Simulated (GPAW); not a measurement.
# X-ray absorption near the Pd L₃ edge of TiPd beside the emission into the same level

TiPd, cubic, space group Pm3̄m (No. 221), with a = 3.180 Å. The absorbing Pd atom has eight Ti at 2.75 Å and six Pd at 3.18 Å as nearest neighbours. The Pd L₃ edge was computed with LDA in GPAW, from dipole transitions into the empty bands. The core level stays filled, so the final states are those of the ground state. The lines are broadened by a Gaussian of 2.25 eV full width that widens to 3.5 eV at 25 eV.

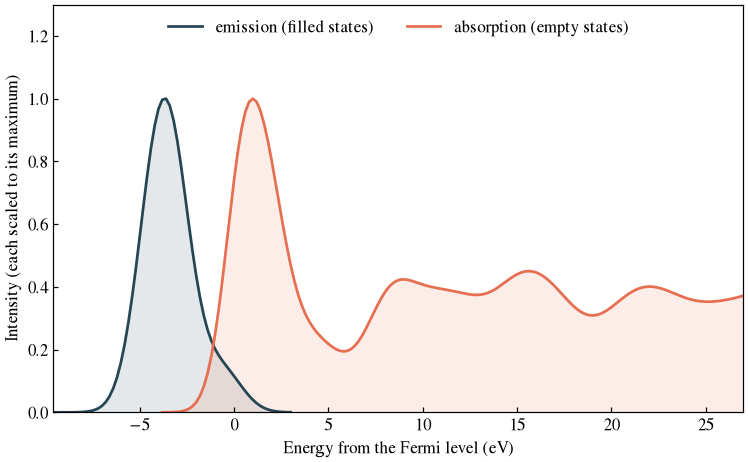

The emission is strongest 3.7 eV below the Fermi level, the absorption 1.0 eV above it. There is no gap on the mesh used, so the filled and empty parts meet. Both parts show the d and s character at the Pd atom: emission that of the filled bands, absorption that of the empty ones. Such bands belong to the neighbours as well. Only the L₃ part is shown: the L₂ edge isn't added. The missing core hole would change the absorption, in the first few eV most of all.

Wall times of the underlying runs (GPAW, LDA, TiPd, 2 atoms, cutoff 430 eV), all on 4 MPI ranks of Arm Neoverse V2, shared host:

| run | k-mesh | spectrum's k-mesh | empty bands | wall time |
| --- | --- | --- | --- | --- |
| SCF | 8×8×8 | – | – | 6.1 s |
| core-level spectrum | 11×11×11 | 8×8×8 | 33 | 13 s |
